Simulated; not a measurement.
# Run report: C$_{8}$O, single-point calculation (part 1 of 3)

The run: single-point calculation of C$_{8}$O (slab, 9 atoms in the cell). Method and program: DFT, PBEsol, dispersion d4, plane waves, PAW, spin-polarised.

The structure derives from an entry of the Crystallography Open Database. Figures and captions count atoms from 1; the log counts them from 0 in places.

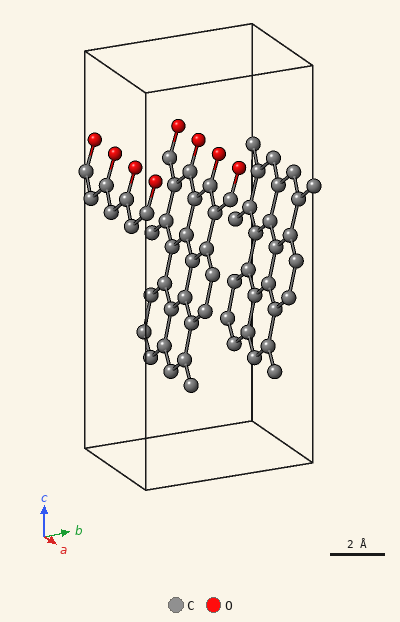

Figure 1. The input geometry (ball-and-stick view of the 3 × 2 repeat of the cell, with the vacuum cut short, seen slightly off an axis). An atom can appear more than once, as a periodic image. Near neighbours in the periodic cell (some may lie outside the picture): C has 2 C at 1.42 Å; C has 3 C at 1.40 to 1.45 Å; C has 2 C at 1.45 Å and 1 O at 1.24 Å; O has 1 C at 1.24 Å.

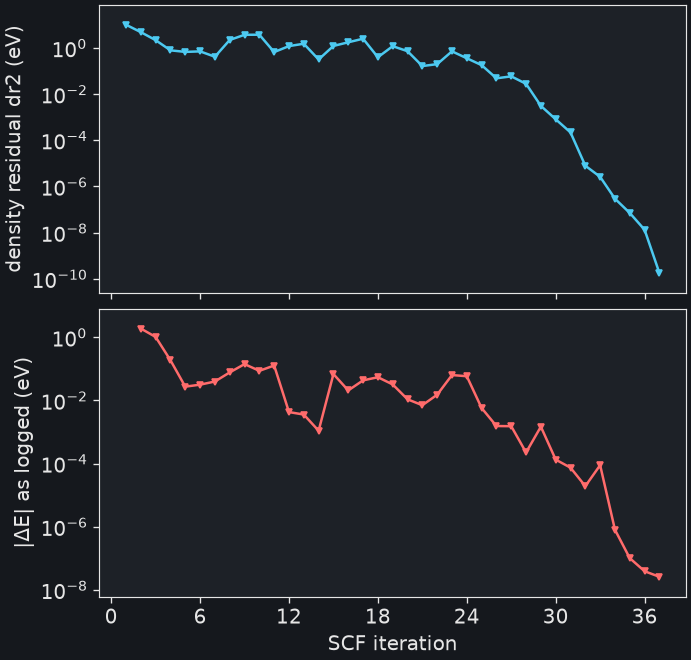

Figure 2. Convergence of the self-consistent field: density residual dr2 and size of the energy change against the SCF iteration. The residual saws up and down around 0.7 from about step 3 to 25 before it settles.

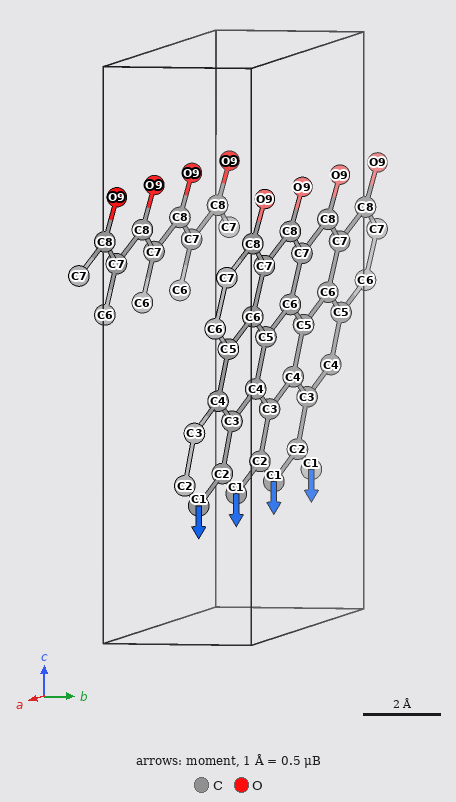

Figure 3. Magnetic moments of the sites as blue arrows (ball-and-stick view of the 3 × 1 repeat of the cell, with the vacuum cut short, seen slightly off an axis; neighbours outside the cell are drawn fainter; atoms are numbered from 1 in the order of the input); small moments hardly show. The run is collinear, so the axis drawn is arbitrary. Site moments: C1 (−0.45 μB); C3 (−0.07 μB). They are counted near the atoms and needn't add up to the moment of the cell.

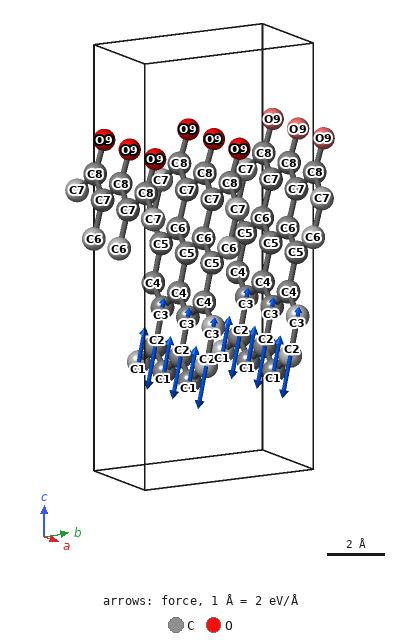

Figure 4. Forces on the atoms as blue arrows (ball-and-stick view of the 2 × 2 repeat of the cell, with the vacuum cut short, seen slightly off an axis; neighbours outside the cell are drawn fainter; atoms are numbered from 1 in the order of the input); the smallest are left out. The largest act on C2 (3.07 eV/Å); C1 (2.56 eV/Å). The geometry is not a stationary point of this energy.

The input and output of the run follow.

**Input file**
```yaml
crystal:
  lattice:
    - [2.4589102516, 0.0, 0.0]
    - [-1.2294551258, 3.667449709, 0.0]
    - [0.0, 0.0, 25.9639274759]
  atoms:
    - { symbol: C, position: [0.7967867866, 0.5935735732, 0.3273772817] }
    - { symbol: C, position: [0.315595284, 0.631190568, 0.3541949105] }
    - { symbol: C, position: [0.3529778219, 0.7059556438, 0.4078432348] }
    - { symbol: C, position: [0.8717863193, 0.7435726386, 0.4346608636] }
    - { symbol: C, position: [0.9117693905, 0.8235379598, 0.4880430267] }
    - { symbol: C, position: [0.4334678235, 0.8669345357, 0.5150661113] }
    - { symbol: C, position: [0.4784216304, 0.9568414337, 0.5676028818] }
    - { symbol: C, position: [1.0061225951, 1.0122436627, 0.5964230389] }
    - { symbol: O, position: [1.0528100553, 1.1056187324, 0.6423661686], spin: 2.0 }
basis:
  ecutwfc: 420
kpoints:
  mp_grid: { grid: [12, 8, 1] }
hamiltonian:
  xc: pbesol
  dispersion: d4
scf:
  occupations: { method: gaussian, width: 0.05 }
output:
  forces: true
  eigenvalues: true
magnetization:
  spin_polarized: true
efield:
  axis: 3
  dipole_correction: true
  ramp_width: 0.04
```

Command:
```bash
dft run input.yaml --threads 2 --pin off --max-ram 5120MiB --backend cpu --events-out ev --progress --plain --runs-dir out
```

**What the program printed**
```
Warning: the atoms were moved onto the symmetric positions of the space group found under crystal.symmetry.tolerance 1.0e-5 (fractional; no operation is sought that the atoms, as they stand in a round, miss by more than twice it, and no atom is moved by as much as it), and the run uses the moved positions. Before a round's move an operation carried an atom to 2.67e-6 Å from where it should land, the largest such distance. Atom 6 (counting from 0) moved farthest, by 2.25e-6 Å; the longest move in fractions of the cell, of whichever atom, is 0.09 of the tolerance, in 1 round. To run the atoms as typed, lower crystal.symmetry.tolerance until the operations that they miss are no longer found, or set crystal.symmetry.detect: false (a key that needs symmetry detection or time reversal refuses this as the deck is read). The positions used, in the order of the run's atom list: position: [0.7967867866, 0.5935735732, 0.3273772817]; position: [0.315595284, 0.631190568, 0.3541949105]; position: [0.3529778219, 0.7059556438, 0.4078432348]; position: [0.8717863193, 0.7435726386, 0.4346608636]; position: [0.9117689798999999, 0.8235379598, 0.4880430267]; position: [0.43346726785, 0.8669345357, 0.5150661113]; position: [0.47842071685, 0.9568414337, 0.5676028818]; position: [1.00612183135, 1.0122436627, 0.5964230389]; position: [1.0528093662, 1.1056187324, 0.6423661686];
Warning: crystal.symmetry: narrowed to the stabiliser of the k-point mesh — unitary ops 2 → 1; excluded 1 operation that carries a point of the 12×8×1 mesh (shift [0, 0, 0]) off the mesh (the run samples exactly the mesh kpoints.mp_grid names, as under crystal.symmetry.detect: false, and its converged state has the mesh's symmetry, not the crystal's; ε∞, the Born charges and the force constants of a linear response (`dielectric:` by the response, `phonons.method: dfpt`) are averaged over those of the crystal's operations that the state keeps within a tolerance, where `mesh_tensors`, `unaveraged_element` or `gamma_mean_max_change_ev_ang2` stands beside them; a row that `dielectric.field_direction` solves alone is averaged likewise, with nothing beside; a Γ-centred mesh of equal divisions is mapped onto itself by every operation and keeps the whole group, as does a half-shifted one under kpoints.further_shifts: images)
Engine: dft, x86_64-unknown-linux-gnu
Pseudopotentials: kind: paw
Pseudopotential: C, paw, valence charge 4, recommended cutoff 420 eV (normal), C.paw
Pseudopotential: O, paw, valence charge 6, recommended cutoff 420 eV (normal), O.paw
Functional definition: PBEsol
  exchange = pbesol_x
  correlation = pbesol_c
Crystal: 9 atoms, lattice volume = 234.141 Å³
Basis set: ecut = 420 eV, 4587 PW (Γ), exchange–correlation on 36×54×360 points (8 copies of the dense FFT grid, shifted against one another)
Bands: 29, of which v1, the nominal top of the filled ones, is band 19 counted from 1 (18 counted from 0)
Symmetry: 1 space group operations
k-points: 50 of 96 (time reversal used)
Non-local potential: C, projectors of the file, l = 0: 2, l = 1: 2, l = 2: 1
Non-local potential: O, projectors of the file, l = 0: 2, l = 1: 2, l = 2: 1
PAW form: soft (Blöchl's): semilocal exchange-correlation on the pseudo side does not see the compensation charge
PAW frozen core: C, regenerated for the run's functional, and the local potential with it (the file was generated under x = pbe(κ = 0.804, μ = 0.2195149727645171), c = pbe(β = 0.06672455060314922))
PAW frozen core: O, regenerated for the run's functional, and the local potential with it (the file was generated under x = pbe(κ = 0.804, μ = 0.2195149727645171), c = pbe(β = 0.06672455060314922))
PAW one-centre angular grid: C, 110 points (default); XC on 64 Gauss nodes
PAW one-centre angular grid: O, 110 points (default); XC on 64 Gauss nodes
Initial density: superposition of atomic densities (neutral atoms: chi_scale 0, normalization atom)
Starting moments: Σ|m| = 2 μB on 1 of 9 sites
Initial wavefunctions: pseudopotential atomic-orbital guess
Functional: x = pbesol(κ = 0.804, μ = 0.12345679012345678), c = pbesol(β = 0.046)
```

The run behind this (9 atoms in its input) took 42 s of wall time on 2 threads of Intel Xeon 6975P-C (Granite Rapids), with a peak memory of 0.8 GiB. The host was shared, so the time is rough. The program was a development build.
